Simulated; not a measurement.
# Run report: CsH, single-point calculation

- system: CsH (2 atoms in the cell)
- method: DFT LDA, scalar-relativistic, plane waves, PAW, no spin polarisation

The structure derives from an entry of the Crystallography Open Database. It belongs to a series of runs on one base structure; here: atom 2 (H) moved by (-0.300, -0.300) A along x and z. Figures and captions count atoms from 1; the log counts them from 0 in places.

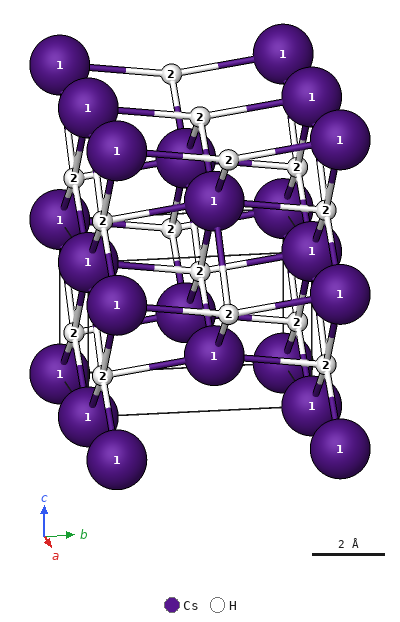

Figure 1. The input geometry (ball-and-stick view of the cell 2 times as large as that of the calculation, set on its symmetry axes, repeated 2 × 1 × 2, seen slightly off an axis; atoms are numbered from 1 in the order of the input). An atom can appear more than once, as a periodic image.

**Input file**
```yaml
crystal:
  lattice:
    - [0.0, 3.188, 3.188]
    - [3.188, 0.0, 3.188]
    - [3.188, 3.188, 0.0]
  atoms:
    - { symbol: Cs, position: [0.0, 0.0, 0.0] }
    - { symbol: H, position: [0.5, 0.4058971142, 0.5] }
basis:
  ecutwfc: 420
kpoints:
  mp_grid: { grid: [8, 8, 8] }
hamiltonian:
  xc: lda
scf:
  occupations: { method: gaussian, width: 0.05 }
output:
  forces: true
  stress: true
  eigenvalues: true
  write_density: true
  write_potential: true
  elf: true
  volumetric_format: npy
```

Run as:
```bash
dft run input.yaml --threads 1 --pin off --max-ram 2560MiB --backend cpu --events-out ev --progress --plain --runs-dir out
```

**What the program printed**
```
Engine: dft, aarch64-unknown-linux-gnu
Pseudopotentials: kind: paw
Pseudopotential: Cs, paw, valence charge 9, recommended cutoff 420 eV (normal), Cs.paw
Pseudopotential: H, paw, valence charge 1, recommended cutoff 420 eV (normal), H.paw
Functional definition: SPW92
  exchange = slater_x
  correlation = pw_c
Crystal: 2 atoms, lattice volume = 64.801 Å³
Basis set: ecut = 420 eV, 1243 PW (Γ)
Bands: 9, of which v1, the nominal top of the filled ones, is band 5 counted from 1 (4 counted from 0)
Symmetry: 4 space group operations
Space group: Imm2 (ITA 44), of the structure as read, at distance tolerance 4.0e-5 Å
k-points: 95 of 512 (time reversal used)
Non-local potential: Cs, projectors of the file, l = 0: 3, l = 1: 2, l = 2: 2, l = 3: 2
Non-local potential: H, projectors of the file, l = 0: 2, l = 1: 1
PAW form: soft (Blöchl's): semilocal exchange-correlation on the pseudo side does not see the compensation charge
PAW frozen core: Cs, regenerated for the run's functional, and the local potential with it (the file was generated under x = pbe(κ = 0.804, μ = 0.2195149727645171), c = pbe(β = 0.06672455060314922))
PAW one-centre angular grid: Cs, 194 points (default); XC on 64 Gauss nodes
PAW one-centre angular grid: H, 110 points (default); XC on 64 Gauss nodes
Initial density: superposition of atomic densities (neutral atoms: chi_scale 0, normalization atom), corrected by the library's trained network
Initial wavefunctions: pseudopotential atomic-orbital guess
Functional: x = slater, c = lda
SCF iter   1: F=—  HF=-5520.863681 eV  |F-HF|=—  |Δ(HF+E_count)|=         —  Δρ=7.87e-3  dr2=4.45e-2  ethr=1.77e-3  ⟨swp⟩=6.2  Hψ=7277  notcnv=0
preconditioner: auto → none  [insulator: Δε(μ)=1.743 eV  Ē_g=11.185 eV  σ=0.050 eV  W_gap=1.00  n_scr=14 (ndim 8)  ℏωp=13.0 eV  f_vac=0.020  D(μ)=0.00/eV (n_scr^D=0)  ε∞_Penn≈2.4]
SCF iter   2: F=—  HF=-5520.848137 eV  |F-HF|=—  |Δ(HF+E_count)|=   1.55e-2  Δρ=1.46e-3  dr2=1.11e-3  ethr=4.45e-4  ⟨swp⟩=2.0  Hψ=2004  notcnv=0
SCF iter   3: F=—  HF=-5520.847934 eV  |F-HF|=—  |Δ(HF+E_count)|=   2.03e-4  Δρ=4.91e-4  dr2=1.08e-4  ethr=1.11e-5  ⟨swp⟩=1.6  Hψ=915  notcnv=0
SCF iter   4: F=—  HF=-5520.847915 eV  |F-HF|=—  |Δ(HF+E_count)|=   1.97e-5  Δρ=5.32e-5  dr2=9.24e-7  ethr=1.08e-6  ⟨swp⟩=1.2  Hψ=898  notcnv=0
SCF iter   5: F=—  HF=-5520.847915 eV  |F-HF|=—  |Δ(HF+E_count)|=   1.19e-7  Δρ=5.41e-6  dr2=1.19e-8  ethr=9.24e-9  ⟨swp⟩=2.4  Hψ=1330  notcnv=0
SCF iter   6: F=-5520.847915 eV  HF=-5520.847915 eV  |F-HF|=5.05e-10  |Δ(HF+E_count)|=  7.26e-10  Δρ=1.10e-6  dr2=9.28e-10  ethr=1.19e-10  ⟨swp⟩=6.1  Hψ=4398  notcnv=0
SCF 1 converged in 6 iterations: F = -5520.847915 eV  dr2 = 9.28e-10
  greatest PAW one-centre occupation: 0.929 electrons in one spin orbital (limit 2), on the Cs atom at site 0 (counted from 0), in its partial waves of l = 0
SCF converged after 6 iterations
Free energy (F): -5520.847915 eV
Harris-Foulkes:  -5520.847915 eV  (|F-HF|=5.05e-10)
Internal energy: -5520.847915 eV  (E = F + TS)
E sigma→0 (E₀):  -5520.847915 eV
Fermi energy:    4.072640 eV
--- Per-component energies (eV) ---
  E_band       = -62.587414
  E_kinetic    = 154.930816
  E_local      = -268.654452  (includes V_loc(G=0)·N_el)
  E_nonlocal   = 33.799566
  E_hartree    = 89.386576
  E_xc         = -181.350743
  E_vxc        = -137.763474  (∫ρ·V_xc dr)
  E_paw        = -4903.287482  (= ΣΔE_a)
  E_vpaw       = -23.672095  (= ΣTr[D̂ρ^β])
  E_aug_tail   = -0.001032  (compensation charges beyond the density's cutoff)
  E_ewald      = -445.941720
  E_core_change = 0.270556  (= ΣΔE_core)
  E_smearing   = -0.000000  (= −TS)
  E_closure    = 0.000000  (closes the sum)
  Σ components = -5520.847915   (vs F -5520.847915, Δ=0.00e0)
--- Forces (eV/Å), atoms counted from 1 ---
  atom   1  Cs    -0.15255423     0.00000000    -0.15255423
  atom   2  H      0.15255144     0.00000000     0.15255144
  max |Σ_I F_I| component: 2.79e-6 eV/Å
--- Stress (GPa, compression-positive) ---
       -0.597417       0.000000      -0.176113
        0.000000      -1.431347       0.000000
       -0.176113       0.000000      -0.597417
  P = ⅓ Tr σ = -0.8754 GPa (-8.754 kbar)
--- Band table (eV; the first three rows and the last of 95) ---
  k-point 0: bands = ["-18.3882", "-4.7907", "-4.7762", "-4.7572", "1.2515", "7.9670", "8.0759", "8.1158", "8.6385"]
  k-point 1: bands = ["-18.3767", "-4.9161", "-4.8033", "-4.7842", "1.5082", "7.4073", "8.0854", "8.2000", "8.5687"]
  k-point 2: bands = ["-18.3487", "-5.2451", "-4.8365", "-4.8200", "2.1196", "6.3426", "7.9559", "8.1509", "8.9433"]
  k-point 94: bands = ["-18.2836", "-5.5232", "-5.0801", "-5.0415", "1.9327", "5.9405", "8.3933", "9.9031", "10.9773"]
```

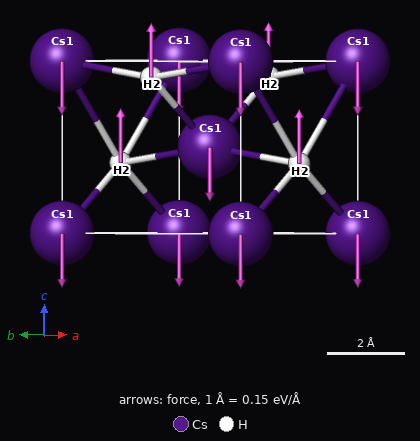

Figure 2. Forces on the atoms as pink arrows (ball-and-stick view of the cell 2 times as large as that of the calculation, set on its symmetry axes, seen at an oblique angle; atoms are numbered from 1 in the order of the input). The largest act on Cs1 (0.22 eV/Å); H2 (0.22 eV/Å). The geometry is not a stationary point of this energy.

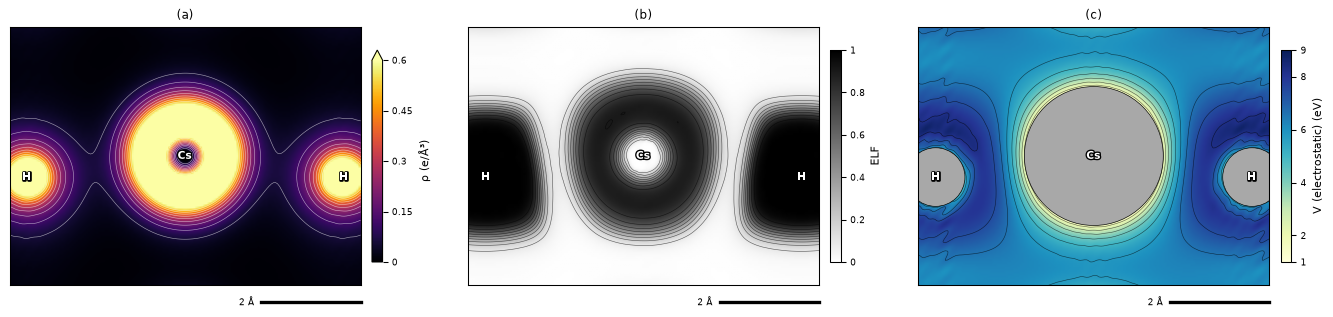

Figure 3. (a) valence charge density (pseudo); (b) ELF; (c) electrostatic potential energy of an electron on the (100) plane of the conventional cell. Grey discs, where drawn, cover atomic cores. The section cuts through Cs and H sites. Cs–H (3.22 Å): ρ is about 0.09 e/Å³ halfway, with its minimum of 0.07 e/Å³ about 1.9 Å from Cs; the ELF climbs to about 1 towards the hydrogen, as it does in any bond to H. Away from the nuclei the density in this plane falls to 0.006 e/Å³ at its lowest. The strong features right at Cs lie inside the PAW spheres (semicore, d or f shells) and say nothing about bonding. Outside the cores the potential energy rises away from the atoms and is highest about 1.0 Å from the nearest atoms; outside the discs it spans about 7 eV, and its zero is arbitrary. Core electrons are frozen (PAW), so the fields are smoothed inside the atomic spheres.

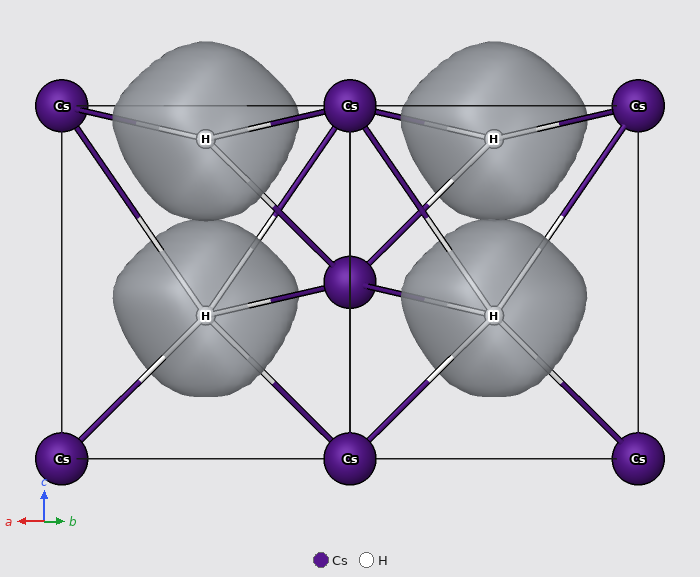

Figure 4. Isosurface of the electron localisation function at 0.8 (grey), seen along [110]. Only the valence region is drawn (cores and ρ < 0.01 e/Å³ removed). Sticks mark near contacts. The outline is the cell set on symmetry axes. Along the contacts the grid gives the following. Cs–H (2.90 Å): the ELF climbs to about 1 towards the hydrogen. Cs–H (3.22 Å): the ELF climbs to about 1 towards the hydrogen.

**Key numbers**

```csv
quantity,value
outcome,converged
space group (tolerance 0.01 Å),Imm2 (44)
electrons treated,10
free energy,−5520.8479 eV
Fermi energy,4.073 eV
gap on the k-point mesh,1.96 eV
pressure,−0.88 GPa
largest force (length of the vector),0.216 eV/Å
hardware,"1 thread of Arm Neoverse V1, 24 GiB of memory available, shared host"
wall time,8.5 s
peak memory,0.36 GiB
```
